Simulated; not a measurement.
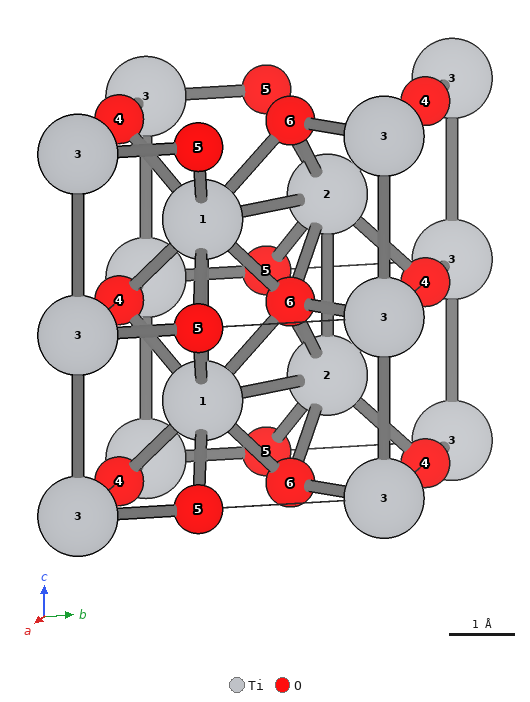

The structure (ball-and-stick view of the cell of the calculation, repeated 1 × 1 × 2, seen slightly off an axis; atoms are numbered from 1 in the order of the input). An atom can appear more than once, as a periodic image.

**Single-point calculation, with input and output: TiO**

System: TiO (P-62m, 6 atoms in the cell).
Method: DFT PBE, scalar-relativistic, plane waves, PAW, no spin polarisation.

The structure derives from a Materials Project entry. It belongs to a series of runs on one base structure; here: bulk in the cell of the (0 0 1) plane. Figures and captions count atoms from 1; the log counts them from 0 in places.

### Input file
```yaml
crystal:
  lattice:
    - [5.0176385908, 0.0, 0.0]
    - [-2.5088192954, 4.3454024866, 0.0]
    - [0.0, 0.0, 2.8742045074]
  atoms:
    - { symbol: Ti, position: [0.6666666667, 0.3333333333, 0.5] }
    - { symbol: Ti, position: [0.3333333333, 0.6666666667, 0.5] }
    - { symbol: Ti, position: [0.0, 0.0, 0.0] }
    - { symbol: O, position: [0.3934205613, 0.0, 0.0] }
    - { symbol: O, position: [0.0, 0.3934205613, 0.0] }
    - { symbol: O, position: [0.6065794387, 0.6065794387, 0.0] }
basis:
  ecutwfc: 420
kpoints:
  mp_grid: { grid: [9, 9, 12] }
hamiltonian:
  xc: pbe
scf:
  occupations: { method: gaussian, width: 0.1 }
output:
  forces: true
  stress: true
  eigenvalues: true
```

Machine: 2 threads of Intel Xeon (Granite Rapids), 32 GiB of memory available, shared host.

Launch command:
```bash
dft run input.yaml --threads 2 --pin off --max-ram 5120MiB --backend cpu --events-out ev --progress --plain --runs-dir out
```

### Output
```
Engine: dft, x86_64-unknown-linux-gnu
Pseudopotentials: kind: paw
Pseudopotential: Ti, paw, valence charge 12, recommended cutoff 420 eV (normal), Ti.paw
Pseudopotential: O, paw, valence charge 6, recommended cutoff 420 eV (normal), O.paw
Functional definition: PBE
  parameter kappa = 0.804
  parameter beta = 0.06672455060314922
  exchange = pbe_x(kappa = kappa, mu = beta*pi^2/3)
  correlation = pbe_c(beta = beta)
Crystal: 6 atoms, lattice volume = 62.668 Å³
Basis set: ecut = 420 eV, 1263 PW (Γ), exchange–correlation on 72×72×40 points (8 copies of the dense FFT grid, shifted against one another)
Bands: 33, of which v1, the nominal top of the filled ones, is band 27 counted from 1 (26 counted from 0)
Symmetry: 12 space group operations
Space group: P-62m (ITA 189), of the structure as read, at distance tolerance 4.0e-5 Å
k-points: 84 of 972 (time reversal used)
Non-local potential: Ti, projectors of the file, l = 0: 3, l = 1: 2, l = 2: 3, l = 3: 1
Non-local potential: O, projectors of the file, l = 0: 2, l = 1: 2, l = 2: 1
PAW form: soft (Blöchl's): semilocal exchange-correlation on the pseudo side does not see the compensation charge
PAW one-centre angular grid: Ti, 590 points (default); XC on 64 Gauss nodes
PAW one-centre angular grid: O, 110 points (default); XC on 64 Gauss nodes
Initial density: superposition of atomic densities (neutral atoms: chi_scale 0, normalization atom), corrected by the library's trained network
Initial wavefunctions: pseudopotential atomic-orbital guess
Functional: x = pbe(κ = 0.804, μ = 0.2195149727645171), c = pbe(β = 0.06672455060314922)
SCF iter   1: F=—  HF=-9209.257885 eV  |F-HF|=—  |Δ(HF+E_count)|=         —  Δρ=8.65e-3  dr2=3.75e-2  ethr=1.77e-3  ⟨swp⟩=4.4  Hψ=10693  notcnv=0
preconditioner: auto → Kerker (q_TF=auto, 2.661 Å⁻¹)  [metal: Δε(μ)=0.055 eV  Ē_g=9.849 eV  σ=0.100 eV  W_gap=0.30  n_scr=26 (ndim 8)  ℏωp=25.7 eV  f_vac=0.000  D(μ)=0.77/eV (n_scr^D=6)]
SCF iter   2: F=—  HF=-9209.257734 eV  |F-HF|=—  |Δ(HF+E_count)|=   1.52e-4  Δρ=4.50e-3  dr2=1.03e-2  ethr=6.94e-5  ⟨swp⟩=1.0  Hψ=3445  notcnv=0
SCF iter   3: F=—  HF=-9209.258834 eV  |F-HF|=—  |Δ(HF+E_count)|=   1.10e-3  Δρ=1.37e-3  dr2=1.30e-3  ethr=1.90e-5  ⟨swp⟩=1.4  Hψ=2753  notcnv=0
SCF iter   4: F=—  HF=-9209.258796 eV  |F-HF|=—  |Δ(HF+E_count)|=   3.78e-5  Δρ=2.99e-4  dr2=4.73e-5  ethr=2.41e-6  ⟨swp⟩=2.2  Hψ=3777  notcnv=0
SCF iter   5: F=—  HF=-9209.258723 eV  |F-HF|=—  |Δ(HF+E_count)|=   7.32e-5  Δρ=5.89e-5  dr2=2.08e-6  ethr=8.75e-8  ⟨swp⟩=2.2  Hψ=3920  notcnv=0
SCF iter   6: F=—  HF=-9209.258723 eV  |F-HF|=—  |Δ(HF+E_count)|=   4.77e-7  Δρ=1.67e-5  dr2=1.83e-7  ethr=3.85e-9  ⟨swp⟩=2.5  Hψ=4200  notcnv=0  defer=3
SCF iter   7: F=-9209.258723 eV  HF=-9209.258724 eV  |F-HF|=2.88e-9  |Δ(HF+E_count)|=   7.97e-9  Δρ=5.19e-6  dr2=1.61e-8  ethr=1.85e-10  ⟨swp⟩=8.2  Hψ=10536  notcnv=0
SCF 1 converged in 7 iterations: F = -9209.258723 eV  dr2 = 1.61e-8
  greatest PAW one-centre occupation: 0.999 electrons in one spin orbital (limit 2), on the Ti atom at site 1 (counted from 0), in its partial waves of l = 0
SCF converged after 7 iterations
Free energy (F): -9209.258723 eV
Harris-Foulkes:  -9209.258724 eV  (|F-HF|=2.88e-9)
Internal energy: -9209.254821 eV  (E = F + TS)
E sigma→0 (E₀):  -9209.256772 eV
Entropy (-TS):   -0.003902 eV (-0.650 meV/atom)
Fermi energy:    15.845540 eV
--- Per-component energies (eV) ---
  E_band       = -375.381978
  E_kinetic    = 1351.685775
  E_local      = -3034.032030  (includes V_loc(G=0)·N_el)
  E_nonlocal   = 166.104128
  E_hartree    = 1206.806802
  E_xc         = -517.577930
  E_vxc        = -653.811203  (∫ρ·V_xc dr)
  E_paw        = -3616.893562  (= ΣΔE_a)
  E_vpaw       = -618.945842  (= ΣTr[D̂ρ^β])
  E_aug_tail   = 0.007648  (compensation charges beyond the density's cutoff)
  E_ewald      = -4765.355653
  E_smearing   = -0.003902  (= −TS)
  E_closure    = -0.000000  (closes the sum)
  Σ components = -9209.258723   (vs F -9209.258723, Δ=0.00e0)
--- Forces (eV/Å), atoms counted from 1 ---
  atom   1  Ti    -0.00000000    -0.00000000     0.00000000
  atom   2  Ti    -0.00000000     0.00000000    -0.00000000
  atom   3  Ti    -0.00000000    -0.00000000    -0.00000000
  atom   4  O      0.00105799     0.00000000    -0.00000000
  atom   5  O     -0.00052900     0.00091625     0.00000000
  atom   6  O     -0.00052900    -0.00091625     0.00000000
  max |Σ_I F_I| component: 1.21e-16 eV/Å
--- Stress (GPa, compression-positive) ---
       -0.016854       0.000000       0.000000
       -0.000000      -0.016854       0.000000
        0.000000       0.000000       0.039307
  P = ⅓ Tr σ = 0.0019 GPa (0.019 kbar)
--- Band table (eV; the first three rows and the last of 84) ---
  k-point 0: bands = ["-42.4838", "-42.4098", "-41.9297", "-18.9338", "-18.9338", "-18.6523", "-18.6523", "-18.6386", "-18.5554", "-18.3450", "-18.3450", "-17.7773", "-6.1768", "-4.6988", "-4.6988", "6.6515", "8.2702", "8.2702", "9.2427", "9.2427", "9.3063", "9.9720", "9.9720", "10.3490", "12.4419", "14.9523", "14.9986", "14.9986", "16.1620", "16.1620", "16.5850", "16.5850", "16.8863"]
  k-point 1: bands = ["-42.4799", "-42.4063", "-41.9268", "-18.9247", "-18.9247", "-18.6797", "-18.6453", "-18.6453", "-18.5871", "-18.3455", "-18.3455", "-17.8038", "-6.1077", "-4.7115", "-4.7115", "6.7690", "8.2210", "8.2210", "9.1825", "9.1825", "9.3469", "9.9462", "9.9462", "9.9646", "12.8258", "14.9006", "14.9006", "15.1125", "16.3038", "16.3038", "16.6572", "16.6572", "16.9412"]
  k-point 2: bands = ["-42.4693", "-42.3969", "-41.9189", "-18.8997", "-18.8997", "-18.7907", "-18.6729", "-18.6253", "-18.6253", "-18.3475", "-18.3475", "-17.8756", "-5.9178", "-4.7466", "-4.7466", "7.0944", "8.0803", "8.0803", "9.0209", "9.0209", "9.0930", "9.5649", "9.8959", "9.8959", "13.6253", "14.7119", "14.7119", "15.5764", "16.5368", "16.5368", "16.7592", "16.7592", "17.0966"]
  k-point 83: bands = ["-42.3918", "-42.3918", "-41.8862", "-19.1388", "-19.1388", "-18.8405", "-18.6614", "-18.6614", "-18.4912", "-18.3569", "-18.3569", "-18.1495", "-5.0753", "-4.8816", "-4.8816", "7.5314", "7.5314", "7.8883", "7.8883", "8.1585", "8.3534", "8.9609", "10.1593", "10.1593", "14.3888", "14.3888", "14.4187", "17.0497", "17.0497", "17.1891", "17.1891", "17.2149", "17.4041"]
```

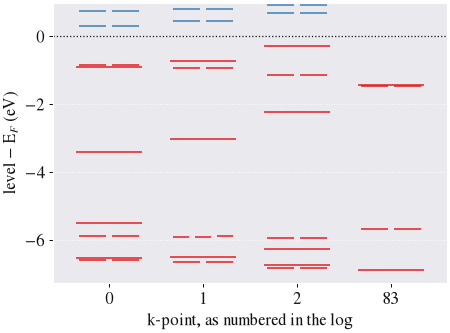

Kohn–Sham levels near the Fermi level (dotted) at the few k-points that the log prints; levels within 0.02 eV of each other stand side by side. The system is metallic on the full mesh.

### Results in brief

```csv
quantity,value
outcome,converged
space group (tolerance 0.01 Å),P-62m (189)
electrons treated,54
free energy,−9209.2587 eV
Fermi energy,15.846 eV
gap on the k-point mesh,none (metallic)
pressure,0.00 GPa
largest force (length of the vector),0.001 eV/Å
wall time,3.5 s (CPU time 6.8 s)
peak memory,0.44 GiB
```
